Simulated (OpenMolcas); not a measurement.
# Multiconfigurational calculation, with input and output: Pr³⁺

- system: Pr³⁺, among 8 point charges of −1 e at 2.78 Å, cube (Oh), whose field is part of the energies.
- method: state-averaged SS-CASPT2, IPEA shift 0.25, imaginary shift 0.1 hartree, closed shells 5s 5p correlated, active space 2 electrons in the shell 4f, basis ANO-RCC-VDZP, DKH2 scalar Hamiltonian, spin-orbit coupling by RASSI with atomic mean-field integrals (OpenMolcas)

Input file:
```
&GATEWAY
Coord
1

Pr 0.0 0.0 0.0
Basis=ANO-RCC-VDZP
Group=XYZ
NoMove
AngMom=0.0 0.0 0.0
AMFI
XField
4 Angstrom 0
1.605034 1.605034 1.605034 -1.000000
1.605034 1.605034 -1.605034 -1.000000
1.605034 -1.605034 1.605034 -1.000000
1.605034 -1.605034 -1.605034 -1.000000
&SEWARD
&RASSCF
FileOrb=start.orb
Symmetry=1
Spin=3
nActEl=2 0 0
Inactive=15 12
Ras2=0 7
CIRoot=21 21 1
SDav=21
CIMx=300
Iter=120 100
PrWF=0.3
OrbListing=Nothing
MaxOrb=0
>>> COPY $Project.JobIph JOB001
&RASSCF
FileOrb=start.orb
Symmetry=1
Spin=1
nActEl=2 0 0
Inactive=15 12
Ras2=0 7
CIRoot=28 28 1
SDav=28
CIMx=300
Iter=120 100
PrWF=0.3
OrbListing=Nothing
MaxOrb=0
CIOnly
>>> COPY $Project.JobIph JOB002
&RASSI
NrOfJobIphs=2 21 27
1 2 3 4 5 6 7 8 9 10 11 12 13 14 15 16 17 18 19 20 21
1 2 3 4 5 6 7 8 9 10 11 12 13 14 15 16 17 18 19 20 21 22 23 24 25 26 27
IphNames
JOB001
JOB002
EJob
SpinOrbit
DIPRint=1.0
SOCoupling=1000.0
Subsets=2
Property=9
'ANGMOM' 1 'ANGMOM' 2 'ANGMOM' 3 'MLTPL  1' 1 'MLTPL  1' 2 'MLTPL  1' 3
'AMFI' 1 'AMFI' 2 'AMFI' 3
SOProperty=3
'ANGMOM' 1 'ANGMOM' 2 'ANGMOM' 3
>>> COPY JOB001 $Project.JobIph
&CASPT2
Multistate=21 1 2 3 4 5 6 7 8 9 10 11 12 13 14 15 16 17 18 19 20 21
NoMult
Frozen=14 9
IPEA=0.25
Imaginary=0.1
MaxIter=60
WThr=0.0 0.3 0.05
PrWF=0.5
NoMix
>>> COPY JOB002 $Project.JobIph
&CASPT2
Multistate=27 1 2 3 4 5 6 7 8 9 10 11 12 13 14 15 16 17 18 19 20 21 22
23 24 25 26 27
NoMult
Frozen=14 9
IPEA=0.25
Imaginary=0.1
MaxIter=60
WThr=0.0 0.3 0.05
PrWF=0.5
NoMix
```

The file start.orb holds starting orbitals from an earlier step. A driver script formed the levels outside the program, from RASSI's spin-orbit matrix and the CASPT2 energies (for multi-state variants, the effective Hamiltonian), averaged over the components of each term or state. The log and the time are those of the CASPT2 step.

Hardware: 1 thread of Arm Neoverse V1, 24 GiB of memory available, shared host.

Launched with:
```bash
OMP_NUM_THREADS=1 MOLCAS_MEM=2252 MOLCAS_PROJECT=a pymolcas a.inp > a.log  # once for each step of the input, in one work folder
```

Log (extracts):
```
--- CASPT2 ---
Orbital specifications:
      -----------------------

      Symmetry species                           1   2
                                                ag  au
      Frozen orbitals                           14   9
      Inactive orbitals                          1   3
      Active orbitals                            0   7
      Secondary orbitals                        21  13
      Deleted orbitals                           0   0
      Number of basis functions                 36  32
Type of calculation                        SS-CASPT2
      Fock operator                              state-specific
      IPEA shift                                 0.25
      Real shift                                 0.00
      Imaginary shift                            0.10
      The input orbitals will be transformed to quasi-canonical
Reference energy:       -9233.0541394861
      E2 (Non-variational):      -0.2010169443
      Shift correction:          -0.0002039053
      E2 (Variational):          -0.2012208496
      Total energy:           -9233.2553603357
      Residual norm:              0.0000009728
      Reference weight:           0.94265
      Contributions to the CASPT2 correlation energy
      Active & Virtual Only:         -0.0034018861
      One Inactive Excited:          -0.0514338158
      Two Inactive Excited:          -0.1461812424
Reference energy:       -9233.0541394861
      E2 (Non-variational):      -0.2010808620
      Shift correction:          -0.0002042442
      E2 (Variational):          -0.2012851062
      Total energy:           -9233.2554245923
      Residual norm:              0.0000009906
      Reference weight:           0.94260
      Contributions to the CASPT2 correlation energy
      Active & Virtual Only:         -0.0034006346
      One Inactive Excited:          -0.0514967745
      Two Inactive Excited:          -0.1461834528
::    CASPT2 Root  1     Total energy:  -9233.25536034
::    CASPT2 Root  2     Total energy:  -9233.25542459
::    CASPT2 Root  3     Total energy:  -9233.25535274
::    CASPT2 Root  4     Total energy:  -9233.25510705
::    CASPT2 Root  5     Total energy:  -9233.25500817
::    CASPT2 Root  6     Total energy:  -9233.25456963
::    CASPT2 Root  7     Total energy:  -9233.25457031
::    CASPT2 Root  8     Total energy:  -9233.25456865
::    CASPT2 Root  9     Total energy:  -9233.25474547
::    CASPT2 Root 10     Total energy:  -9233.25473304
::    CASPT2 Root 11     Total energy:  -9233.25473695
::    CASPT2 Root 12     Total energy:  -9233.23243805
::    CASPT2 Root 13     Total energy:  -9233.23253726
::    CASPT2 Root 14     Total energy:  -9233.23253271
::    CASPT2 Root 15     Total energy:  -9233.23255328
::    CASPT2 Root 16     Total energy:  -9233.23315942
::    CASPT2 Root 17     Total energy:  -9233.23317071
::    CASPT2 Root 18     Total energy:  -9233.23316994
::    CASPT2 Root 19     Total energy:  -9233.14702548
::    CASPT2 Root 20     Total energy:  -9233.14702551
::    CASPT2 Root 21     Total energy:  -9233.14699989
--- CASPT2 ---
Orbital specifications:
      -----------------------

      Symmetry species                           1   2
                                                ag  au
      Frozen orbitals                           14   9
      Inactive orbitals                          1   3
      Active orbitals                            0   7
      Secondary orbitals                        21  13
      Deleted orbitals                           0   0
      Number of basis functions                 36  32
Type of calculation                        SS-CASPT2
      Fock operator                              state-specific
      IPEA shift                                 0.25
      Real shift                                 0.00
      Imaginary shift                            0.10
      The input orbitals will be transformed to quasi-canonical
Reference energy:       -9233.0230759953
      E2 (Non-variational):      -0.2020037672
      Shift correction:          -0.0002891118
      E2 (Variational):          -0.2022928790
      Total energy:           -9233.2253688743
      Residual norm:              0.0000003478
      Reference weight:           0.94058
      Contributions to the CASPT2 correlation energy
      Active & Virtual Only:         -0.0059775186
      One Inactive Excited:          -0.0498998638
      Two Inactive Excited:          -0.1461263847
Reference energy:       -9233.0230759953
      E2 (Non-variational):      -0.2019037949
      Shift correction:          -0.0002799205
      E2 (Variational):          -0.2021837154
      Total energy:           -9233.2252597107
      Residual norm:              0.0000003054
      Reference weight:           0.94076
      Contributions to the CASPT2 correlation energy
      Active & Virtual Only:         -0.0059251475
      One Inactive Excited:          -0.0498577939
      Two Inactive Excited:          -0.1461208535
::    CASPT2 Root  1     Total energy:  -9233.22536887
::    CASPT2 Root  2     Total energy:  -9233.22525971
::    CASPT2 Root  3     Total energy:  -9233.22537310
::    CASPT2 Root  4     Total energy:  -9233.22469111
::    CASPT2 Root  5     Total energy:  -9233.22454478
::    CASPT2 Root  6     Total energy:  -9233.22501495
::    CASPT2 Root  7     Total energy:  -9233.22640615
::    CASPT2 Root  8     Total energy:  -9233.22585343
::    CASPT2 Root  9     Total energy:  -9233.22352597
::    CASPT2 Root 10     Total energy:  -9233.17413784
::    CASPT2 Root 11     Total energy:  -9233.17435517
::    CASPT2 Root 12     Total energy:  -9233.17375408
::    CASPT2 Root 13     Total energy:  -9233.17383294
::    CASPT2 Root 14     Total energy:  -9233.17387238
::    CASPT2 Root 15     Total energy:  -9233.14796958
::    CASPT2 Root 16     Total energy:  -9233.14771025
::    CASPT2 Root 17     Total energy:  -9233.14575764
::    CASPT2 Root 18     Total energy:  -9233.14576167
::    CASPT2 Root 19     Total energy:  -9233.14482070
::    CASPT2 Root 20     Total energy:  -9233.14913890
::    CASPT2 Root 21     Total energy:  -9233.14730387
::    CASPT2 Root 22     Total energy:  -9233.14748986
::    CASPT2 Root 23     Total energy:  -9233.14749014
::    CASPT2 Root 24     Total energy:  -9233.14647468
::    CASPT2 Root 25     Total energy:  -9233.14650886
::    CASPT2 Root 26     Total energy:  -9233.14779608
::    CASPT2 Root 27     Total energy:  -9233.14737940
```

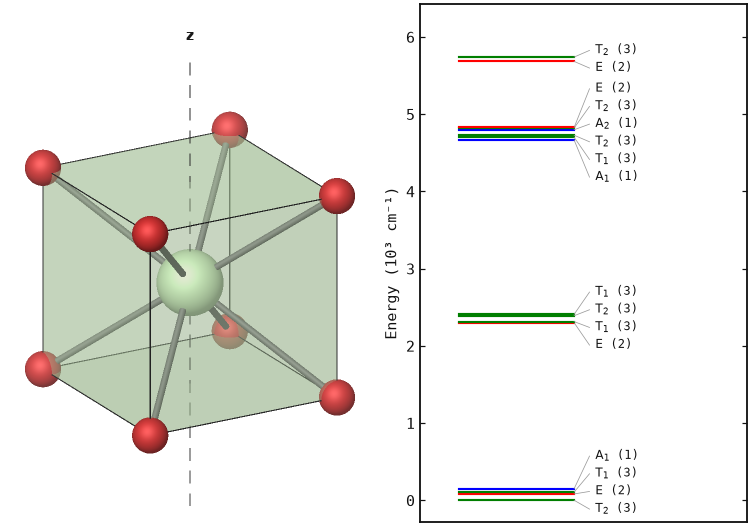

Figure 1. Pr³⁺ (4f²) among 8 point charges of −1 e at 2.78 Å, arranged as: cube (Oh), with its levels. Labels give the representation in O, Td, D4 or D3 as the site allows (double group for half-integer spin) where it could be assigned and, in brackets, the degeneracy; spin-free states, where drawn, share the zero of the spin-orbit levels. The ground level is T₂, 3-fold degenerate, 97 % from states of spin multiplicity 3 (of the 28 states of multiplicity 1, 27 enter the spin-orbit step), effective J = 4.00, with |mJ| = 3 the largest share (58 %). The next level lies at 82 cm⁻¹ (E). The lowest J multiplet spreads over 150 cm⁻¹.

Key numbers:

- outcome: converged; degenerate states are split by up to 305 cm⁻¹
- energy of the lowest spin-free term: −9233.25538 hartree
- energy of the lowest spin-orbit level: −9233.26753 hartree
- CASPT2 correlation energy: −0.2012 hartree
- largest spread among components of a term: 305.3 cm⁻¹
- lowest reference weight: 0.926
- wall time: 11 s

Remarks:

The components of ¹T1, which symmetry makes degenerate, are split by 305 cm⁻¹ in CASPT2, and those of 3 more by over 50 cm⁻¹. This is an artefact; the levels of such states rest on averages and are uncertain by about as much. Limits: point charges have no covalency.
